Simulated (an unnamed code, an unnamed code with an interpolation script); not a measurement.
# Settings in Wannier-interpolated G0W0: VCu3S4 (Sulvanite)

Wanted: errors and cost of interpolated bands of VCu3S4 (Sulvanite) under coarser or faulty settings.

Program: the unnamed code. Level of theory: maximally localised Wannier functions, LDA, plane waves, PAW; PAW set soft_1. Results are calculated unless marked as measured.

In doubt: one-shot GW on d or f shells is unsure (steps 5, 6), so the values of those runs are not to be relied on.

## Step 1: Starting point

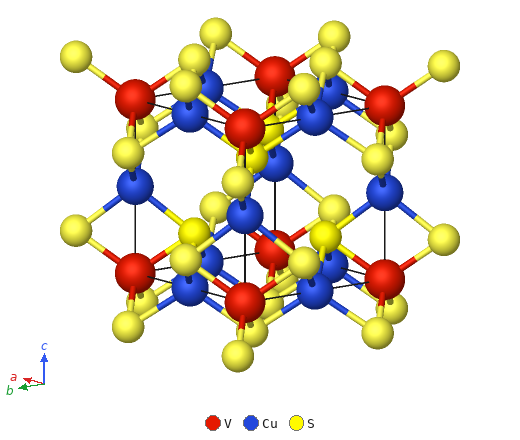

The starting structure, seen from a free direction (vanadium red, copper blue, sulfur yellow). Some periodic images of atoms are drawn too.

The cell and positions come from the Crystallography Open Database and are kept as given unless a step says otherwise.

## Step 2: Wannier model on 8×8×8

Localised functions give a small Hamiltonian that interpolates between mesh points at no cost.

Contents of input.yaml:

```yaml
crystal:
  lattice:
    - [5.3912, 0.0, 0.0]
    - [0.0, 5.3912, 0.0]
    - [0.0, 0.0, 5.3912]
  atoms:
    - { symbol: V, position: [0.0, 0.0, 0.0] }
    - { symbol: Cu, position: [0.5, 0.0, 0.0] }
    - { symbol: Cu, position: [0.0, 0.5, 0.0] }
    - { symbol: Cu, position: [0.0, 0.0, 0.5] }
    - { symbol: S, position: [0.2372, 0.2372, 0.2372] }
    - { symbol: S, position: [0.2372, 0.7628, 0.7628] }
    - { symbol: S, position: [0.7628, 0.7628, 0.2372] }
    - { symbol: S, position: [0.7628, 0.2372, 0.7628] }
kpoints:
  mp_grid: { grid: [4, 4, 4] }
hamiltonian:
  xc: lda
  pseudopotentials: { kind: paw, paw: { folder: soft_1 }, xc_functional: pbe }
scf:
  occupations: { method: fixed }
  n_extra_bands: 83
output:
  wannier:
    kmesh: [8, 8, 8]
    projections:
      - { species: Cu, l: d, shell: 3 }
      - { species: S, l: p, shell: 3 }
      - { species: V, l: d, shell: 3 }
    minimise: true
    write_hr: true
    seedname: w
    conv_tol: 1.0e-06
    max_iter: 20000
    stability_check: false
    disentanglement:
      window: [0.75, 11.64]
      frozen_window: [0.75, 8.64]
      conv_tol: 1.0e-08
```

Command:

```bash
> dft run input.yaml --threads 2 --pin off --max-ram 92160MiB --backend cuda --events-out ev --progress --plain --runs-dir out --devices 1 --max-vram 13GiB
```

Numbers of over 12 decimals in the logs are rounded to 6 here.

What it wrote:

```text
scf.n_extra_bands = 83 over 47 filled bands (N_el = 94.0): the run solves 130 bands
GPUs: using 1 of 1 available (devices: 1).
Engine: dft, x86_64-unknown-linux-gnu
Pseudopotentials: kind: paw
Pseudopotential: V, paw, valence charge 13, recommended cutoff 420 eV (normal), soft_1/V.paw
Pseudopotential: Cu, paw, valence charge 19, recommended cutoff 420 eV (normal), soft_1/Cu.paw
Pseudopotential: S, paw, valence charge 6, recommended cutoff 420 eV (normal), soft_1/S.paw
Functional definition: SPW92
  exchange = slater_x
  correlation = pw_c
device memory: the entry about to start is reckoned to put 3.3 GiB on a device that reports 33.2 GiB free (of which the cap on the GPU budget leaves the run 13.0 GiB)
GPU FFT provider: cuFFT
GPU libraries: cuBLAS 13.8.2, cuFFT 12.4.0, cuSOLVER 12.3.4
Crystal: 8 atoms, lattice volume = 156.695 Å³
Basis set: ecut = 420 eV, 3071 PW (Γ)
Bands: 130, of which v1, the nominal top of the filled ones, is band 47 counted from 1 (46 counted from 0)
Symmetry: 24 space group operations
Space group: P-43m (ITA 215), of the structure as read, at distance tolerance 5.4e-5 Å
k-points: 10 of 64 (time reversal used)
Non-local potential: V, projectors of the file, l = 0: 3, l = 1: 2, l = 2: 3, l = 3: 1
Non-local potential: Cu, projectors of the file, l = 0: 3, l = 1: 2, l = 2: 3, l = 3: 1
Non-local potential: S, projectors of the file, l = 0: 2, l = 1: 2, l = 2: 1
PAW form: soft (Blöchl's): semilocal exchange-correlation on the pseudo side does not see the compensation charge
PAW frozen core: V, regenerated for the run's functional, and the local potential with it (the file was generated under x = pbe(κ = 0.804, μ = 0.219515), c = pbe(β = 0.066725))
PAW frozen core: Cu, regenerated for the run's functional, and the local potential with it (the file was generated under x = pbe(κ = 0.804, μ = 0.219515), c = pbe(β = 0.066725))
PAW frozen core: S, regenerated for the run's functional, and the local potential with it (the file was generated under x = pbe(κ = 0.804, μ = 0.219515), c = pbe(β = 0.066725))
PAW one-centre angular grid: V, 590 points (default); XC on 64 Gauss nodes
PAW one-centre angular grid: Cu, 590 points (default); XC on 64 Gauss nodes
PAW one-centre angular grid: S, 110 points (default); XC on 64 Gauss nodes
Initial density: superposition of atomic densities (chi_scale 0.1, normalization cell, long waves kept (reshape's long-wave potential 0.03 eV rms))
Initial wavefunctions: pseudopotential atomic-orbital guess
GPU buffer pool allocated for 64000 grid points (all kernels)
GPU transforms: local potential and band sums: pruned to the plane-wave sphere, on 40×40×40
Functional: x = slater, c = lda
[...]
SCF iter   8: F=—  HF=-26010.547417 eV  |F-HF|=—  |Δ(HF+E_count)|=   2.96e-2  Δρ=1.98e-3  dr2=8.64e-3  ethr=3.99e-4  ⟨swp⟩=2.0  Hψ=939  notcnv=0  defer=807
SCF iter   9: F=—  HF=-26010.547245 eV  |F-HF|=—  |Δ(HF+E_count)|=   1.73e-4  Δρ=6.70e-4  dr2=6.74e-4  ethr=9.20e-6  ⟨swp⟩=2.0  Hψ=570  notcnv=0  defer=809
SCF iter  10: F=—  HF=-26010.547012 eV  |F-HF|=—  |Δ(HF+E_count)|=   2.32e-4  Δρ=1.15e-3  dr2=2.92e-3  ethr=7.17e-7  ⟨swp⟩=2.0  Hψ=755  notcnv=0  defer=806
SCF iter  11: F=—  HF=-26010.546900 eV  |F-HF|=—  |Δ(HF+E_count)|=   1.13e-4  Δρ=1.95e-4  dr2=7.74e-5  ethr=7.17e-7  ⟨swp⟩=2.0  Hψ=663  notcnv=0  defer=806
SCF iter  12: F=—  HF=-26010.546592 eV  |F-HF|=—  |Δ(HF+E_count)|=   3.08e-4  Δρ=1.02e-5  dr2=9.22e-8  ethr=1.06e-10  ⟨swp⟩=13.4  Hψ=10687  notcnv=0
SCF iter  13: F=-26010.546592 eV  HF=-26010.546592 eV  |F-HF|=9.65e-8  |Δ(HF+E_count)|=  4.07e-10  Δρ=7.50e-6  dr2=9.92e-8  ethr=9.81e-11  ⟨swp⟩=1.0  Hψ=2214  notcnv=0
SCF 1 converged in 13 iterations: F = -26010.546592 eV  dr2 = 9.92e-8
[...]
device memory: the entry about to start is reckoned to put 4.0 GiB (of the 4.0 GiB reckoned in all, the device holds 0.1 GiB already) on a device that reports 33.1 GiB free (of which the cap on the GPU budget leaves the run 12.9 GiB)
NSCF: frozen V_eff on 10 k-points
[...]
device memory: the entry about to start is reckoned to put 3.0 GiB on a device that reports 33.6 GiB free (of which the cap on the GPU budget leaves the run 13.0 GiB)
NSCF: frozen V_eff on 38 k-points
the Wannier pass solved 38 of the 512 points of its mesh, and has the states at the others by symmetry: states obtained by the crystal's operations at points that were solved too leave a residual of 5.10e-13 eV (read by the count's bands and the next), within 6.67e-6 eV
SCF converged after 13 iterations
Free energy (F): -26010.546592 eV
Harris-Foulkes:  -26010.546592 eV  (|F-HF|=9.65e-8)
Internal energy: -26010.546592 eV  (E = F + TS)
E sigma→0 (E₀):  -26010.546592 eV
Fermi energy:    6.854072 eV
--- Per-component energies (eV) ---
  E_band       = -1893.098354
  E_kinetic    = 1502.649844
  E_local      = -22773.789389  (includes V_loc(G=0)·N_el)
  E_nonlocal   = 2912.391051
  E_hartree    = 9843.952067
  E_xc         = -671.072026
  E_vxc        = -741.555518  (∫ρ·V_xc dr)
  E_paw        = -8618.305919  (= ΣΔE_a)
  E_vpaw       = -2480.719961  (= ΣTr[D̂ρ^β])
  E_aug_tail   = 0.003583  (compensation charges beyond the density's cutoff)
  E_ewald      = -8208.683728
  E_core_change = 2.307924  (= ΣΔE_core)
  E_smearing   = -0.000000  (= −TS)
  E_closure    = -0.000000  (closes the sum)
  Σ components = -26010.546592   (vs F -26010.546592, Δ=0.00e0)
--- Band table (eV; the first three rows and the last of 10) ---
  k-point 0: bands = [... 43 lower, 5.3622, 6.2099, 6.2099, 6.2099, 7.9601, 7.9601, 8.6623, 8.6623, ... 79 higher]
  k-point 1: bands = [... 43 lower, 5.3615, 5.8888, 6.2443, 6.2443, 7.9256, 8.0477, 8.4011, 8.6699, ... 79 higher]
  k-point 2: bands = [... 43 lower, 5.4886, 5.5013, 6.2689, 6.2689, 7.8400, 8.1209, 8.4005, 8.6500, ... 79 higher]
  k-point 9: bands = [... 43 lower, 4.9480, 6.8541, 6.8541, 6.8541, 8.3890, 8.3890, 8.9929, 8.9929, ... 79 higher]
Wannier search: line search 1 of at most 20000: gauge-dependent spread (as the search counts it) 3.1804431 Å², largest recent change 2.6e-1 Å² against conv_tol 1.0e-6 Å², 0 stops escaped
```

Run time: 30 s. Hardware: 1 × NVIDIA H100 80GB HBM3 (shared by 6 runs) with 2 threads of AMD EPYC 7R13 (Zen 3), shared host; peak memory 1.9 GiB; 30 s of CPU time.

In the SCF lines HF is the Harris–Foulkes energy and dr2 the Hartree energy of the density residual, in eV; the loop may stop once dr2 is under the threshold and the program's other checks hold. Hψ counts applications of the Hamiltonian.

This step gave:

* gauge-invariant spread: 35.15 Å²
* diagonal spread: 0.002078 Å²
* off-diagonal spread: 2.636 Å²
* total spread: 37.79 Å²
* least projectability: 0.6939
* localisation steps: 63
* disentanglement steps: 51
* r.m.s. interpolation error: 1.58e-4 eV
* r.m.s. error near the gap: 2.72e-4 eV

Near the gap the model misses directly solved bands by 0.3 meV r.m.s. and by 5 meV at most in the window tested. This tests the starting bands, not the corrections carried with them.

## Step 3: Wannier model on 4×4×4

input.yaml: that of step 2 with these lines changed.

```diff
@@ -24,3 +24,3 @@
   wannier:
-    kmesh: [8, 8, 8]
+    kmesh: [4, 4, 4]
     projections:
```

What it wrote:

```text
[...]
GPUs: using 1 of 1 available (devices: 1).
[...]
GPU FFT provider: cuFFT
GPU libraries: cuBLAS 13.8.2, cuFFT 12.4.0, cuSOLVER 12.3.4
Crystal: 8 atoms, lattice volume = 156.695 Å³
Basis set: ecut = 420 eV, 3071 PW (Γ)
Bands: 130, of which v1, the nominal top of the filled ones, is band 47 counted from 1 (46 counted from 0)
Symmetry: 24 space group operations
[...]
k-points: 10 of 64 (time reversal used)
[...]
GPU buffer pool allocated for 64000 grid points (all kernels)
[...]
SCF iter   1: F=—  HF=-26019.486170 eV  |F-HF|=—  |Δ(HF+E_count)|=         —  Δρ=2.82e-1  dr2=1.65e2  ethr=3.10e-3  ⟨swp⟩=4.3  Hψ=4537  notcnv=0  defer=784
[...]
SCF iter  13: F=-26010.546592 eV  HF=-26010.546592 eV  |F-HF|=9.65e-8  |Δ(HF+E_count)|=  4.07e-10  Δρ=7.50e-6  dr2=9.92e-8  ethr=9.81e-11  ⟨swp⟩=1.0  Hψ=2214  notcnv=0
SCF 1 converged in 13 iterations: F = -26010.546592 eV  dr2 = 9.92e-8
[...]
NSCF: frozen V_eff on 10 k-points
[...]
SCF converged after 13 iterations
Free energy (F): -26010.546592 eV
[...]
Internal energy: -26010.546592 eV  (E = F + TS)
E sigma→0 (E₀):  -26010.546592 eV
Fermi energy:    6.854072 eV
[...]
--- Band table (eV; the first three rows and the last of 10) ---
  k-point 0: bands = [... 43 lower, 5.3622, 6.2099, 6.2099, 6.2099, 7.9601, 7.9601, 8.6623, 8.6623, ... 79 higher]
  k-point 1: bands = [... 43 lower, 5.3615, 5.8888, 6.2443, 6.2443, 7.9256, 8.0477, 8.4011, 8.6699, ... 79 higher]
  k-point 2: bands = [... 43 lower, 5.4886, 5.5013, 6.2689, 6.2689, 7.8400, 8.1209, 8.4005, 8.6500, ... 79 higher]
  k-point 9: bands = [... 43 lower, 4.9480, 6.8541, 6.8541, 6.8541, 8.3890, 8.3890, 8.9929, 8.9929, ... 79 higher]
[...]
```

Wall time 14 s (1 × NVIDIA H100 80GB HBM3 (shared by 6 runs) with 2 threads); peak memory 1.1 GiB; 19 s of CPU time.

Numbers from this step:

| Property | Result |
| --- | --- |
| gauge-invariant spread | 33.87 Å² |
| diagonal spread | 0.001649 Å² |
| off-diagonal spread | 2.631 Å² |
| total spread | 36.50 Å² |
| least projectability | 0.7143 |
| localisation steps | 25 |
| disentanglement steps | 21 |
| r.m.s. interpolation error | 0.001826 eV |
| r.m.s. error near the gap | 0.003070 eV |

Near the gap the model misses directly solved bands by 3.1 meV r.m.s. and by 46 meV at most in the window tested. This tests the starting bands, not the corrections carried with them.

Frozen up to 1.79 eV; above it the model need not follow the bands. Electronic bands along the path, in eV, zero at the valence-band top; v1 is the highest filled band, c1 the lowest empty one:

```csv
point,v4,v3,v2,v1,c1,c2,c3,c4
Γ,-1.49,-0.64,-0.64,-0.64,1.11,1.11,1.81,1.81
X,-1.37,-1.35,-0.59,-0.59,0.99,1.27,1.55,1.80
M,-1.69,-0.94,-0.94,-0.17,1.22,1.41,1.59,1.98
Γ,-1.49,-0.64,-0.64,-0.64,1.11,1.11,1.81,1.81
R,-1.91,0.00,0.00,0.00,1.53,1.53,2.18,2.18
X,-1.37,-1.35,-0.59,-0.59,0.99,1.27,1.55,1.80
jump to R,-1.91,0.00,0.00,0.00,1.53,1.53,2.18,2.18
M,-1.69,-0.94,-0.94,-0.17,1.22,1.41,1.59,1.98
```

The same for Kohn-Sham, solved directly:

```csv
point,v4,v3,v2,v1,c1,c2,c3,c4
Γ,-1.49,-0.64,-0.64,-0.64,1.11,1.11,1.81,1.81
X,-1.37,-1.35,-0.59,-0.59,0.99,1.27,1.55,1.80
M,-1.69,-0.94,-0.94,-0.17,1.22,1.41,1.59,1.98
Γ,-1.49,-0.64,-0.64,-0.64,1.11,1.11,1.81,1.81
R,-1.91,0.00,0.00,0.00,1.53,1.53,2.14,2.14
X,-1.37,-1.35,-0.59,-0.59,0.99,1.27,1.55,1.80
R,-1.91,0.00,0.00,0.00,1.53,1.53,2.14,2.14
M,-1.69,-0.94,-0.94,-0.17,1.22,1.41,1.59,1.98
```

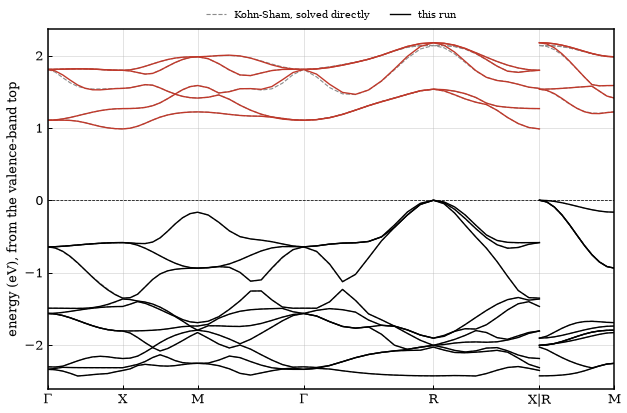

Electronic bands along the path; lines of filled and empty bands in two colours; dashed: Kohn-Sham, solved directly.

## Step 4: A faulty Wannier input

input.yaml: that of step 3 with these lines changed.

```diff
@@ -37,3 +37,3 @@
       window: [0.75, 11.64]
-      frozen_window: [0.75, 8.64]
+      frozen_window: [0.75, 11.14]
       conv_tol: 1.0e-08
```

What it wrote:

```text
scf.n_extra_bands = 83 over 47 filled bands (N_el = 94.0): the run solves 130 bands
GPUs: using 1 of 1 available (devices: 1).
Engine: dft, x86_64-unknown-linux-gnu
Pseudopotentials: kind: paw
Pseudopotential: V, paw, valence charge 13, recommended cutoff 420 eV (normal), soft_1/V.paw
Pseudopotential: Cu, paw, valence charge 19, recommended cutoff 420 eV (normal), soft_1/Cu.paw
Pseudopotential: S, paw, valence charge 6, recommended cutoff 420 eV (normal), soft_1/S.paw
Functional definition: SPW92
  exchange = slater_x
  correlation = pw_c
device memory: the entry about to start is reckoned to put 3.3 GiB on a device that reports 61.6 GiB free (of which the cap on the GPU budget leaves the run 13.0 GiB)
GPU FFT provider: cuFFT
GPU libraries: cuBLAS 13.8.2, cuFFT 12.4.0, cuSOLVER 12.3.4
Crystal: 8 atoms, lattice volume = 156.695 Å³
Basis set: ecut = 420 eV, 3071 PW (Γ)
Bands: 130, of which v1, the nominal top of the filled ones, is band 47 counted from 1 (46 counted from 0)
Symmetry: 24 space group operations
Space group: P-43m (ITA 215), of the structure as read, at distance tolerance 5.4e-5 Å
k-points: 10 of 64 (time reversal used)
Non-local potential: V, projectors of the file, l = 0: 3, l = 1: 2, l = 2: 3, l = 3: 1
Non-local potential: Cu, projectors of the file, l = 0: 3, l = 1: 2, l = 2: 3, l = 3: 1
Non-local potential: S, projectors of the file, l = 0: 2, l = 1: 2, l = 2: 1
PAW form: soft (Blöchl's): semilocal exchange-correlation on the pseudo side does not see the compensation charge
[...]
NSCF: frozen V_eff on 12 k-points
the Wannier pass solved 12 of the 64 points of its mesh, and has the states at the others by symmetry: states obtained by the crystal's operations at points that were solved too leave a residual of 5.18e-13 eV (read by the count's bands and the next), within 6.67e-6 eV
SCF converged after 13 iterations
Free energy (F): -26010.546592 eV
Harris-Foulkes:  -26010.546592 eV  (|F-HF|=9.65e-8)
Internal energy: -26010.546592 eV  (E = F + TS)
E sigma→0 (E₀):  -26010.546592 eV
Fermi energy:    6.854072 eV
--- Per-component energies (eV) ---
  E_band       = -1893.098354
  E_kinetic    = 1502.649844
  E_local      = -22773.789389  (includes V_loc(G=0)·N_el)
  E_nonlocal   = 2912.391051
  E_hartree    = 9843.952067
  E_xc         = -671.072026
  E_vxc        = -741.555518  (∫ρ·V_xc dr)
  E_paw        = -8618.305919  (= ΣΔE_a)
  E_vpaw       = -2480.719961  (= ΣTr[D̂ρ^β])
  E_aug_tail   = 0.003583  (compensation charges beyond the density's cutoff)
  E_ewald      = -8208.683728
  E_core_change = 2.307924  (= ΣΔE_core)
  E_smearing   = -0.000000  (= −TS)
  E_closure    = -0.000000  (closes the sum)
  Σ components = -26010.546592   (vs F -26010.546592, Δ=0.00e0)
--- Band table (eV; the first three rows and the last of 10) ---
  k-point 0: bands = [... 43 lower, 5.3622, 6.2099, 6.2099, 6.2099, 7.9601, 7.9601, 8.6623, 8.6623, ... 79 higher]
  k-point 1: bands = [... 43 lower, 5.3615, 5.8888, 6.2443, 6.2443, 7.9256, 8.0477, 8.4011, 8.6699, ... 79 higher]
  k-point 2: bands = [... 43 lower, 5.4886, 5.5013, 6.2689, 6.2689, 7.8400, 8.1209, 8.4005, 8.6500, ... 79 higher]
  k-point 9: bands = [... 43 lower, 4.9480, 6.8541, 6.8541, 6.8541, 8.3890, 8.3890, 8.9929, 8.9929, ... 79 higher]
WARN: one of the run's output files is refused, and neither it nor the files that depend on it are written in full: <dir> frozen window holds 33 > num_wann = 32 bands at ik = 0 (ik counts from 0, the k-points of the .win, .mmn and .eig files from 1)
```

Run time: 13 s. Hardware: 1 × NVIDIA H100 80GB HBM3 (shared by 6 runs) with 2 threads; peak memory 1.1 GiB.

The run ended with an error after its SCF cycle had converged; no result of it is taken.

The fault put into this input: a frozen window with more states than functions.

## Step 5: G0W0: 4×4×4 mesh, 653 empty bands, screening to 150 eV, PAW set soft_1 files

Now the one-shot GW correction: screening in the RPA, then the self-energy of the levels asked for.

This step: G0W0 on LDA, plane waves, PAW; PAW set soft_1.

input.yaml, the sections that differ from step 4:

```yaml
scf:
  occupations: { method: fixed }
gw:
  n_empty_bands: 653
  ecut_chi: 150.0
  qp_bands: [v27, c5]
  screening: { model: contour_deformation }
# crystal, kpoints, hamiltonian: as in step 4
# output: removed
```

What it wrote:

```text
GPUs: using 1 of 1 available (devices: 1).
[...]
GPU FFT provider: cuFFT
GPU libraries: cuBLAS 13.8.2, cuFFT 12.4.0, cuSOLVER 12.3.4
Crystal: 8 atoms, lattice volume = 156.695 Å³
Basis set: ecut = 420 eV, 3071 PW (Γ)
Bands: 57, of which v1, the nominal top of the filled ones, is band 47 counted from 1 (46 counted from 0)
Symmetry: 24 space group operations
[...]
k-points: 10 of 64 (time reversal used)
[...]
9    38      4.4266   -45.8556     9.5592   -36.3451  0.5766     4.4753     4.4754  root ?
[...]
9    49      8.3890   -17.7079    -4.9671   -23.4263  0.6663     9.1695     9.1403  root
     9    50      8.9929   -16.1324    -4.8310   -21.6934  0.6746     9.7529     9.7229  root
     9    51      8.9929   -16.1324    -4.8310   -21.6934  0.6746     9.7529     9.7229  root
     9    52      8.9929   -16.1324    -4.8310   -21.6934  0.6746     9.7529     9.7229  root
[key lines of the parts left out:]
SCF converged after 14 iterations
Free energy (F): -26010.546592 eV
Fermi energy:    6.854053 eV
```

Run time: 89 s. Hardware: 1 × NVIDIA H100 80GB HBM3 (shared by 6 runs) with 2 threads; peak memory 2.1 GiB.

The G0W0 gap on the mesh is 2.083 eV.

## Step 6: G0W0: 2×2×2 mesh, 653 empty bands, screening to 150 eV, PAW set soft_1 files

input.yaml: that of step 5 with these lines changed.

```diff
@@ -15,3 +15,3 @@
 kpoints:
-  mp_grid: { grid: [4, 4, 4] }
+  mp_grid: { grid: [2, 2, 2] }
 hamiltonian:
```

What it wrote:

```text
GPUs: using 1 of 1 available (devices: 1).
[...]
GPU FFT provider: cuFFT
GPU libraries: cuBLAS 13.8.2, cuFFT 12.4.0, cuSOLVER 12.3.4
Crystal: 8 atoms, lattice volume = 156.695 Å³
Basis set: ecut = 420 eV, 3071 PW (Γ)
Bands: 57, of which v1, the nominal top of the filled ones, is band 47 counted from 1 (46 counted from 0)
Symmetry: 24 space group operations
[...]
k-points: 4 of 8
[...]
3    38      4.4283   -45.8672     9.5628   -36.3436  0.5791     4.4674     4.4676  root ?
[...]
3    49      8.3796   -17.6722    -4.9975   -23.4370  0.6703     9.1724     9.1470  root
     3    50      8.9827   -16.1112    -4.8649   -21.7237  0.6775     9.7554     9.7303  root
     3    51      8.9827   -16.1112    -4.8649   -21.7237  0.6775     9.7554     9.7303  root
     3    52      8.9827   -16.1112    -4.8649   -21.7237  0.6775     9.7554     9.7303  root
[key lines of the parts left out:]
SCF converged after 14 iterations
Free energy (F): -26010.457343 eV
Fermi energy:    6.861745 eV
```

Run time: 17 s. Hardware: 1 × NVIDIA H100 80GB HBM3 (shared by 6 runs) with 2 threads; peak memory 1.5 GiB.

The G0W0 gap on the mesh is 2.079 eV.

(Continued in part 2 of 2.)

[Paths, hosts, dates, memory and timing lines, banners, echoed tables and standing remarks are left out of the program output.]

[Logs are printed without paths, hosts, clocks, repeated set-up lines and the standing remarks that a program may print on its own settings, such as how far it seeks lower states.]

[Runs of the session that timed out or met a known fault of the program may be left out.]

[Hosts, paths, dates, database ids (printed as entryN), source tags and the programs' standing remarks are cut or masked in the printed files.]
